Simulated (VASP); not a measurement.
# Lattice of TePd across functionals and dispersion corrections

Which functional gives the lattice of TePd as experiment finds it, and is a dearer one worth its cost? The levels: LDA, PBEsol, r2SCAN, r2SCAN + rVV10, optB88-vdW, rev-vdW-DF2, AM05 and HSE06. The start is a cell from a database of measured crystal structures.

Method: LDA; plane waves and PAW (Te, Pd), in the first sound run; inputs show where later runs differ, in VASP 6.6.1.

The experiments to compare with:

“Multigap nodeless superconductivity in the topological semimetal PdTe” (2023, arxiv:2310.08462) quotes from earlier work for PdTe, NiAs-type hexagonal (crystals of an earlier study): lattice constant a (a = b, quoted from earlier experiment) 4.152 Å [literature value cited from an earlier report, not this sample; measurement temperature …]; lattice constant c (c, quoted from earlier experiment) 5.671 Å [literature value cited from an earlier report, not this sample; measurement temperature …].

## (1) Starting point

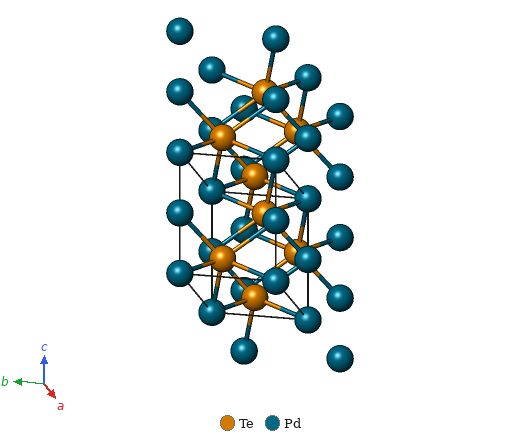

The starting structure, seen from a free direction (tellurium orange, palladium blue). 2×1×2 cells are drawn. Bonds to atoms that aren't drawn are left out. Some periodic images of atoms are drawn too.

## (2) Relaxation with LDA, k-mesh 5×5×4

Properties are meant for the cell that this level of theory prefers, so cell and atoms are relaxed first (ISIF = 3) until forces and stress are small; EDIFFG sets the threshold. LDA, the lowest rung, knows the local density alone.

The input, INCAR:

```
SYSTEM = TePd
PREC = Accurate
ENCUT = 520
EDIFF = 1E-06
NELM = 100
ISMEAR = -1
SIGMA = 0.05
LREAL = .FALSE.
ALGO = Normal
GGA = CA
NBANDS = 22
LASPH = .TRUE.
LORBIT = 11
LWAVE = .FALSE.
LCHARG = .FALSE.
KPAR = 4
IBRION = 2
NSW = 60
ISIF = 3
EDIFFG = -0.01
```

The input, POSCAR:

```
TePd
1.0
    4.1521000000      0.0000000000      0.0000000000
   -2.0760500000      3.5958240791      0.0000000000
    0.0000000000      0.0000000000      5.6719000000
Te Pd
2 2
Direct
    0.3333333333      0.6666666667      0.2500000000
    0.6666666667      0.3333333333      0.7500000000
    0.0000000000      0.0000000000      0.0000000000
    0.0000000000      0.0000000000      0.5000000000
```

The input, KPOINTS:

```
Automatic mesh
0
Gamma
5 5 4
0 0 0
```

PAW data sets: Te and Pd (PBE family, release 64).

Launch:

```
$ mpirun -np 4 vasp_std
```

The program printed:

```text
[banner, memory and clock lines left out]
running    4 mpi-ranks, on    1 nodes
 distrk:  each k-point on    1 cores,    4 groups
 distr:  one band on    1 cores,    1 groups

 POSCAR found type information on POSCAR TePd
 POSCAR found :  2 types and       4 ions
|                                                                             |
|               ----> ADVICE to this user running VASP <----                  |
|                                                                             |
|     You enforced a specific xc type in the INCAR file but a different       |
|     [... a line on the potential file left out ...]
|     I HOPE YOU KNOW WHAT YOU ARE DOING!                                     |
|                                                                             |

 LDA part: xc-table for (Slater(with rela. corr.)+CA(PZ))
 , standard interpolation
 POSCAR, INCAR and KPOINTS ok, starting setup
 FFT: planning ... GRIDC
 FFT: planning ... GRID_SOFT
 FFT: planning ... GRID
 WAVECAR not read
 entering main loop
       N       E                     dE             d eps       ncg     rms          rms(c)
DAV:   1     0.172367750816E+03    0.17237E+03   -0.14088E+04   660   0.129E+03
DAV:   2    -0.149017695753E+02   -0.18727E+03   -0.17586E+03   744   0.259E+02
DAV:   3    -0.224764838658E+02   -0.75747E+01   -0.73350E+01   806   0.515E+01
DAV:   4    -0.225911249124E+02   -0.11464E+00   -0.11457E+00   764   0.674E+00
DAV:   5    -0.225936076434E+02   -0.24827E-02   -0.24826E-02   786   0.974E-01    0.154E+01
DAV:   6    -0.222797847434E+02    0.31382E+00   -0.11949E+00   720   0.103E+01    0.870E+00
DAV:   7    -0.222119760571E+02    0.67809E-01   -0.34336E-01   702   0.607E+00    0.324E+00
DAV:   8    -0.221720528454E+02    0.39923E-01   -0.15182E-01   738   0.375E+00    0.985E-01
DAV:   9    -0.221721202358E+02   -0.67390E-04   -0.50209E-03   726   0.434E-01    0.703E-01
DAV:  10    -0.221714754008E+02    0.64483E-03   -0.35429E-03   714   0.426E-01    0.135E-01
DAV:  11    -0.221713322132E+02    0.14319E-03   -0.26022E-04   762   0.160E-01    0.804E-02
DAV:  12    -0.221713205875E+02    0.11626E-04   -0.58227E-05   726   0.502E-02    0.191E-02
DAV:  13    -0.221713193662E+02    0.12213E-05   -0.45518E-06   708   0.169E-02    0.138E-02
DAV:  14    -0.221713193341E+02    0.32172E-07   -0.19208E-07   354   0.319E-03
   1 F= -.22171319E+02 E0= -.22163225E+02  d E =-.221713E+02
 curvature:   0.00 expect dE= 0.000E+00 dE for cont linesearch  0.000E+00
 trial: gam= 0.00000 g(F)=  0.460E-47 g(S)=  0.114E+00 ort = 0.000E+00 (trialstep = 0.100E+01)
 search vector abs. value=  0.114E+00
 bond charge predicted
       N       E                     dE             d eps       ncg     rms          rms(c)
DAV:   1    -0.234603542912E+02   -0.12890E+01   -0.21228E+01   702   0.404E+01    0.881E+00
DAV:   2    -0.224217783048E+02    0.10386E+01   -0.69005E+00   690   0.251E+01    0.324E+00
DAV:   3    -0.221857607858E+02    0.23602E+00   -0.53912E-01   696   0.839E+00    0.147E+00
DAV:   4    -0.221623397403E+02    0.23421E-01   -0.95835E-02   720   0.141E+00    0.541E-01
DAV:   5    -0.221559543213E+02    0.63854E-02   -0.17077E-02   738   0.965E-01    0.476E-01
DAV:   6    -0.221562384356E+02   -0.28411E-03   -0.28711E-03   708   0.326E-01    0.279E-01
DAV:   7    -0.221560559812E+02    0.18245E-03   -0.40206E-04   696   0.190E-01    0.214E-01
DAV:   8    -0.221560720771E+02   -0.16096E-04   -0.58873E-05   690   0.499E-02    0.324E-02
DAV:   9    -0.221560615865E+02    0.10491E-04   -0.26263E-05   738   0.500E-02    0.137E-02
DAV:  10    -0.221560618413E+02   -0.25479E-06   -0.37080E-06   674   0.982E-03
   2 F= -.22156062E+02 E0= -.22149392E+02  d E =0.152575E-01
[...]
3 F= -.22197707E+02 E0= -.22190304E+02  d E =-.263875E-01
[...]
4 F= -.22198926E+02 E0= -.22191479E+02  d E =-.121891E-02
 trial-energy change:   -0.001219  1 .order   -0.001234   -0.001686   -0.000782
 step:   1.8564(harm=  1.6595)  dis= 0.00000  next Energy=   -22.199331 (dE=-0.162E-02)
 bond charge predicted
       N       E                     dE             d eps       ncg     rms          rms(c)
DAV:   1    -0.222022328638E+02   -0.33067E-02   -0.16711E-01   684   0.268E+00    0.292E-01
DAV:   2    -0.221999570165E+02    0.22758E-02   -0.29884E-03   690   0.512E-01    0.155E-01
DAV:   3    -0.221993155095E+02    0.64151E-03   -0.10479E-03   740   0.282E-01    0.689E-02
DAV:   4    -0.221992025758E+02    0.11293E-03   -0.22888E-04   756   0.123E-01    0.265E-02
DAV:   5    -0.221992025151E+02    0.60713E-07   -0.19461E-05   704   0.295E-02    0.179E-02
DAV:   6    -0.221992021521E+02    0.36301E-06   -0.14193E-06   414   0.797E-03
   5 F= -.22199202E+02 E0= -.22191694E+02  d E =-.149527E-02
 curvature:  -0.79 expect dE=-0.300E-04 dE for cont linesearch -0.281E-04
 trial: gam= 0.00000 g(F)=  0.106E-47 g(S)=  0.382E-04 ort =-0.262E-03 (trialstep = 0.108E+01)
 search vector abs. value=  0.382E-04
 reached required accuracy - stopping structural energy minimisation
```

Wall time 32 s (4 MPI ranks of AMD EPYC 7R43, shared host); peak memory 0.63 GiB.

Lines that name or quote the potential files are left out of all logs, and their timing lines are given in words.

From OUTCAR (step 2):

```text
ion  position               nearest neighbor table
   1  0.333  0.667  0.250-   3 2.79   4 2.79   3 2.79   4 2.79   3 2.79   4 2.79
   2  0.667  0.333  0.750-   3 2.79   4 2.79   3 2.79   4 2.79   3 2.79   4 2.79
   3  0.000  0.000  0.000-   1 2.79   2 2.79   2 2.79   1 2.79   2 2.79   1 2.79   4 2.84   4 2.84

  LATTYP: Found a hexagonal cell.
 ALAT       =     4.1521000000
 C/A-ratio  =     1.3660316466

 Subroutine GETGRP returns: Found 24 space group operations
 (whereof 12 operations were pure point group operations)

The static configuration has the point symmetry D_3d.
 The point group associated with its full space group is D_6h.

 Found     15 irreducible k-points:

   k-points           NKPTS =     15   k-points in BZ     NKDIM =     15   number of bands    NBANDS=     22

   dimension x,y,z NGX =    32 NGY =   32 NGZ =   42
   dimension x,y,z NGXF=    64 NGYF=   64 NGZF=   84

   ENCUT  =  520.0 eV  38.22 Ry    6.18 a.u.   7.72  7.72 10.55*2*pi/ulx,y,z

   NELECT =      32.0000    total number of electrons

 k-points in reciprocal lattice and weights: Automatic mesh
   0.00000000  0.00000000  0.00000000       0.010
   0.20000000 -0.00000000  0.00000000       0.060
   0.40000000 -0.00000000  0.00000000       0.060
   0.20000000  0.20000000  0.00000000       0.060
   0.40000000  0.20000000  0.00000000       0.060
   0.00000000  0.00000000  0.25000000       0.020
   0.20000000 -0.00000000  0.25000000       0.120
   0.40000000 -0.00000000  0.25000000       0.120
   0.20000000  0.20000000  0.25000000       0.120
[...]
0.20000000  0.20000000  0.50000000       0.060
   0.40000000  0.20000000  0.50000000       0.060

 average (electrostatic) potential at core
       1 -85.4762       2 -85.4762       3 -71.2639       4 -71.2639

 E-fermi :   9.4062

 k-point     1 :       0.0000    0.0000    0.0000
  band No.  band energies     occupation
    ...
     11       7.1611      2.00000
     12       7.1611      2.00000
     13       8.2131      2.00000
     14       8.2131      2.00000
     15       9.2080      1.96273
     16       9.9264      0.00006
     17      11.2066      0.00000
     18      11.2066      0.00000
     19      11.5728      0.00000
     20      12.8118      0.00000
    ...

 k-point     2 :       0.2000   -0.0000    0.0000
  band No.  band energies     occupation
    ...
     11       6.9439      2.00000
     12       7.1009      2.00000
     13       7.1630      2.00000
     14       7.7645      2.00000
     15       8.8998      1.99992
     16       9.5608      0.08678
     17      10.3307      0.00000
     18      11.1627      0.00000
     19      12.9192      0.00000
     20      14.3440      0.00000
    ...

 k-point     3 :       0.4000   -0.0000    0.0000
  band No.  band energies     occupation
    ...
     12       6.5917      2.00000
     13       7.0291      2.00000
     14       7.1740      2.00000
     15       7.5893      2.00000
     16       8.0222      2.00000
     17      10.3399      0.00000
     18      11.6208      0.00000
     19      13.0473      0.00000
     20      13.8131      0.00000
     21      14.4556      0.00000
    ...

  Total       -0.0310947     -0.0310947      0.0350698      0.0000000     -0.0000000      0.0000000
  in kB       -0.6052570     -0.6052570      0.6826329      0.0000000     -0.0000000      0.0000000
  external PRESSURE =      -0.1759604 kB  Pullay stress =       0.0000000 kB

  energy-cutoff  :      520.00
  volume of cell :       82.31
      direct lattice vectors                 reciprocal lattice vectors
     4.132330514  0.000000000 -0.000000000     0.241994196  0.139715414  0.000000000
    -2.066165257  3.578703202  0.000000000     0.000000000  0.279430828  0.000000000
     0.000000000  0.000000000  5.565904425     0.000000000 -0.000000000  0.179665320

 POSITION                                       TOTAL-FORCE (eV/Angst)
 -----------------------------------------------------------------------------------
     -0.00000      2.38580      1.39148         0.000000     -0.000000      0.000000
      2.06617      1.19290      4.17443        -0.000000      0.000000      0.000000
      0.00000      0.00000      5.56590         0.000000      0.000000      0.000000
      0.00000      0.00000      2.78295        -0.000000      0.000000      0.000000
 -----------------------------------------------------------------------------------
    total drift:                               -0.000000      0.000000     -0.000000

  FREE ENERGIE OF THE ION-ELECTRON SYSTEM (eV)
  ---------------------------------------------------
  free  energy   TOTEN  =       -22.1992021521 eV

  energy  without entropy=      -22.1841852463  energy(sigma->0) =      -22.19169370

 reached required accuracy - stopping structural energy minimisation

 total charge
# of ion       s       p       d       tot
------------------------------------------
    1        1.403   1.844   0.084   3.330
    2        1.403   1.844   0.084   3.330
    3        0.431   0.495   8.641   9.566
    4        0.431   0.495   8.641   9.566
--------------------------------------------------
tot          3.666   4.678  17.449  25.794

[... 3 further parts left out ...]
```

The k-mesh is coarse for a metal. The PAW data sets were made with PBE, though LDA sets exist; this is a small mismatch. The run keeps the 24 symmetry operations of its start, so it cannot find a distortion of lower symmetry.

Step by step:

| step | energy less that of the first step (eV) | largest force (eV/Å) | pressure (GPa) | volume (Å³) |
| --- | --- | --- | --- | --- |
| 1 | 0.0000 | 0.0000 | -3.32 | 84.68 |
| 2 | 0.0153 | 0.0000 | 4.92 | 79.42 |
| 3 | -0.0264 | 0.0000 | 0.06 | 82.28 |
| 4 | -0.0276 | 0.0000 | 0.01 | 82.30 |
| 5 | -0.0279 | 0.0000 | -0.02 | 82.31 |

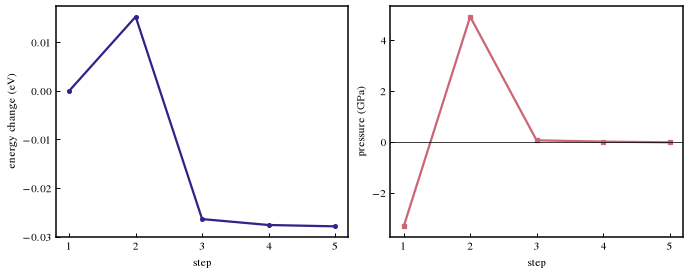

Energy and pressure along the relaxation.

| conventional cell, symmetrised | before | after | change |
| --- | --- | --- | --- |
| a (Å) | 4.152 | 4.132 | -0.5 % |
| b (Å) | 4.152 | 4.132 | -0.5 % |
| c (Å) | 5.672 | 5.566 | -1.9 % |
| volume (Å³/atom) | 21.17 | 20.58 | -2.8 % |

The relaxed structure:

```xyz
4
Lattice="4.1323 0.0000 0.0000 -2.0662 3.5787 0.0000 0.0000 0.0000 5.5659" Properties=species:S:1:pos:R:3 pbc="T T T"
Te    0.0000    2.3858    1.3915
Te    2.0662    1.1929    4.1744
Pd    0.0000    0.0000    0.0000
Pd    0.0000    0.0000    2.7830
```

Numbers from this step:

```yaml
electrons: 32
bands: 22
irreducible_k_points: 15
symmetry_operations: 24
free_energy_toten: -22.20 eV
energy_at_zero_smearing: -22.19 eV
fermi_energy: 9.406 eV
pressure: -0.01760 GPa
metallic: yes
scf_cycles_over_all_ionic_steps: 45
```

It ends with forces that vanish by symmetry and a pressure of -0.02 GPa. The volume lies -2.8 % from that of the database's start, which holds the thermal and zero-point expansion of its experiment. The conventional cell has a = 4.132 and c = 5.566 Å.

(Continued in part 2 of 4.)

[Lines on the potential files, build, host, timing and source positions are cut from VASP's logs without a mark.]

[Logs are printed without paths, hosts, clocks, repeated set-up lines and the standing remarks that a program may print on its own settings, such as how far it seeks lower states.]

[Hosts, paths, dates, database ids (printed as entryN), source tags and the programs' standing remarks are cut or masked in the printed files.]

[A measured line is paired with the nearest computed mode of its activity, which favours agreement.]

[In band tables of VASP the shares of atoms and orbitals are scaled to a sum of 1 inside the atoms' spheres.]
